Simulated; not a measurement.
**MgAu: 5 runs along one coordinate**

System: MgAu (2 atoms in the cell).
Method: Kohn-Sham DFT of a periodic cell, PBEsol, built-in PAW, no spin polarisation.

The 5 runs differ only in the geometry, by an even scaling of the cell at fixed fractional positions. The structure derives from an entry of the Crystallography Open Database.

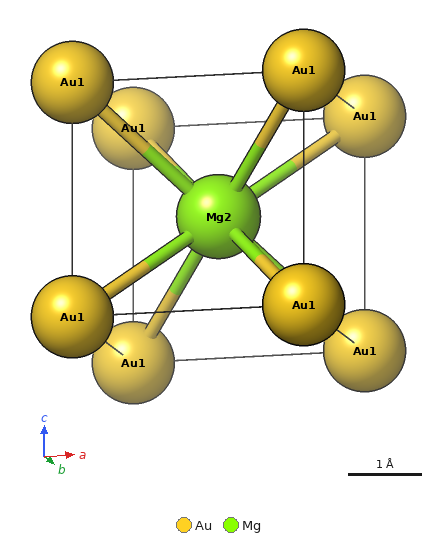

Figure 1. The structure of run 3 (ball-and-stick view of the cell of the calculation, seen at an oblique angle; atoms are numbered from 1 in the order of the input). An atom can appear more than once, as a periodic image.

### Input of run 3
```yaml
crystal:
  lattice:
    - [3.2805834105, 0.0, 0.0]
    - [0.0, 3.2805834105, 0.0]
    - [0.0, 0.0, 3.2805834105]
  atoms:
    - { symbol: Au, position: [0.0, 0.0, 0.0] }
    - { symbol: Mg, position: [0.5, 0.5, 0.5] }
hamiltonian:
  xc: pbesol
  pseudopotentials: { kind: paw }
kpoints:
  mp_grid: { grid: [8, 8, 8] }
scf:
  occupations: { method: fermi_dirac, width: 0.05 }
output:
  forces: true
  stress: true
  eigenvalues: true
```

Command:
```bash
dft run input.yaml --threads 2 --pin off --max-ram 5632MiB --backend cpu --events-out ev --progress --plain --runs-dir out
```

Lattice vectors (Å) and fractional positions of run 3:
```
   3.280583    0.000000    0.000000
   0.000000    3.280583    0.000000
   0.000000    0.000000    3.280583
Au  0.000000  0.000000  0.000000
Mg  0.500000  0.500000  0.500000
```

Run 4 differs from it as follows:
```diff
-    - [3.2805834105, 0.0, 0.0]
-    - [0.0, 3.2805834105, 0.0]
-    - [0.0, 0.0, 3.2805834105]
+    - [3.301886497, 0.0, 0.0]
+    - [0.0, 3.301886497, 0.0]
+    - [0.0, 0.0, 3.301886497]
```

### Results, with one run withheld

| run | volume per atom (Å³) | free energy per atom, from the lowest run given (meV) | pressure (GPa) |
| --- | --- | --- | --- |
| 1 | 16.615 | 9.75 | 4.43 |
| 2 | 17.307 | 0.00 | 0.25 |
| 3 | 17.653 | 1.37 | −1.49 |
| 4 | 17.999 | ? | ? |
| 5 | 18.345 | 14.35 | −4.41 |

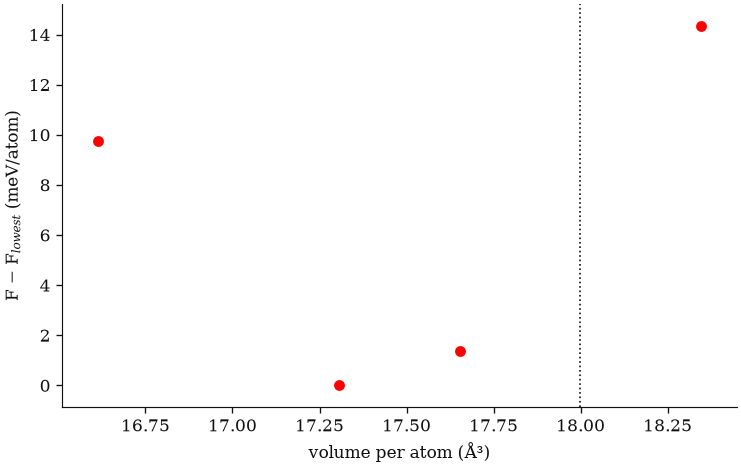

Figure 2. Free energy per atom of the runs given; the dotted line marks run 4.

Fit the runs given and predict run 4.

A quadratic polynomial in V^(−2/3) (the Birch–Murnaghan form), fitted to the 4 runs given, misses them by at most 0.04 meV per atom. With x = V^(−2/3) − 0.14858 Å⁻², it reads F = 0.14561 − 562.01 x + 4.9641e+05 x² (meV per atom). At run 4 it gives 6.22 meV per atom, and the run itself gives 6.29. The slope of the fit gives a pressure −dF/dV of −3.04 GPa there, and the run prints −3.03 GPa. The fit has its minimum at 17.361 Å³ per atom, where V d²F/dV² gives 90.6 GPa: the bulk modulus at this level, since symmetry fixes the shape and the positions.

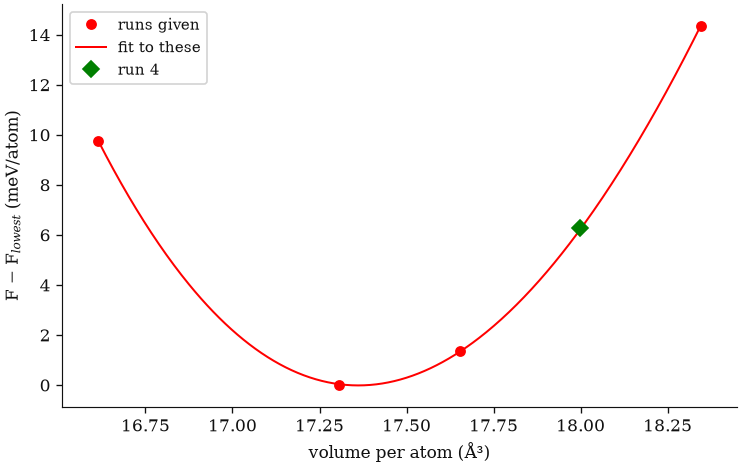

Figure 3. The fit and the withheld run.

### Output, shortened to warnings, some set-up lines, iterations and results (run 4)
```
Basis set: ecut = 420 eV, 739 PW (Γ), exchange–correlation on 48×48×48 points (8 copies of the dense FFT grid, shifted against one another)
Symmetry: 48 space group operations
k-points: 35 of 512
Initial density: superposition of atomic densities (neutral atoms: chi_scale 0, normalization atom), corrected by the library's trained network
[...]
SCF iter   1: F=—  HF=-14920.323807 eV  |F-HF|=—  |Δ(HF+E_count)|=         —  Δρ=3.41e-3  dr2=2.59e-3  ethr=1.77e-3  ⟨swp⟩=5.3  Hψ=2840  notcnv=0
SCF iter   2: F=—  HF=-14920.323538 eV  |F-HF|=—  |Δ(HF+E_count)|=   2.69e-4  Δρ=1.22e-3  dr2=4.44e-4  ethr=8.95e-6  ⟨swp⟩=2.0  Hψ=1495  notcnv=0  defer=3
SCF iter   3: F=—  HF=-14920.323447 eV  |F-HF|=—  |Δ(HF+E_count)|=   9.16e-5  Δρ=7.43e-4  dr2=1.74e-4  ethr=1.53e-6  ⟨swp⟩=2.9  Hψ=1150  notcnv=0  defer=3
SCF iter   4: F=—  HF=-14920.323406 eV  |F-HF|=—  |Δ(HF+E_count)|=   4.05e-5  Δρ=2.09e-4  dr2=4.38e-6  ethr=6.00e-7  ⟨swp⟩=2.0  Hψ=838  notcnv=0  defer=3
SCF iter   5: F=—  HF=-14920.323363 eV  |F-HF|=—  |Δ(HF+E_count)|=   4.30e-5  Δρ=1.09e-5  dr2=3.12e-8  ethr=1.51e-8  ⟨swp⟩=2.1  Hψ=940  notcnv=0  defer=3
SCF iter   6: F=-14920.323363 eV  HF=-14920.323363 eV  |F-HF|=2.55e-10  |Δ(HF+E_count)|=   1.89e-9  Δρ=1.71e-6  dr2=3.50e-10  ethr=1.08e-10  ⟨swp⟩=3.2  Hψ=2312  notcnv=0
SCF 1 converged in 6 iterations: F = -14920.323363 eV  dr2 = 3.50e-10
SCF converged after 6 iterations
Free energy (F): -14920.323363 eV
Harris-Foulkes:  -14920.323363 eV  (|F-HF|=2.55e-10)
Internal energy: -14920.313277 eV  (E = F + TS)
E sigma→0 (E₀):  -14920.318320 eV
Entropy (-TS):   -0.010086 eV (-5.043 meV/atom)
Fermi energy:    13.339122 eV
--- Per-component energies (eV) ---
  E_band       = -627.116206
  E_kinetic    = 681.093027
  E_local      = -3531.539317  (includes V_loc(G=0)·N_el)
  E_nonlocal   = 171.255599
  E_hartree    = 1377.409157
  E_xc         = -256.211185
  E_vxc        = -313.042361  (∫ρ·V_xc dr)
  E_paw        = -9846.103971  (= ΣΔE_a)
  E_vpaw       = -389.702445  (= ΣTr[D̂ρ^β])
  E_aug_tail   = 0.001346  (compensation charges beyond the density's cutoff)
  E_ewald      = -3516.586274
  E_core_change = 0.368341  (= ΣΔE_core)
  E_smearing   = -0.010086  (= −TS)
  E_closure    = 0.000000  (closes the sum)
  Σ components = -14920.323363   (vs F -14920.323363, Δ=0.00e0)
--- Forces (eV/Å), atoms counted from 1 ---
  atom   1  Au    -0.00000000     0.00000000     0.00000000
  atom   2  Mg     0.00000000    -0.00000000     0.00000000
  max |Σ_I F_I| component: 6.31e-30 eV/Å
--- Stress (GPa, compression-positive) ---
       -3.031686      -0.000000       0.000000
       -0.000000      -3.031686       0.000000
        0.000000       0.000000      -3.031686
  P = ⅓ Tr σ = -3.0317 GPa (-30.317 kbar)
```

Notes: Spin–orbit coupling is left out, which matters for Au.

Cost: 5 timed runs behind this (PBEsol single point; inputs of 2 atoms) took 1 to 1.1 s of wall time each (median 1.1 s), on 2 threads of Arm Neoverse V1. The hosts were shared, so the times are rough. The program was a development build.
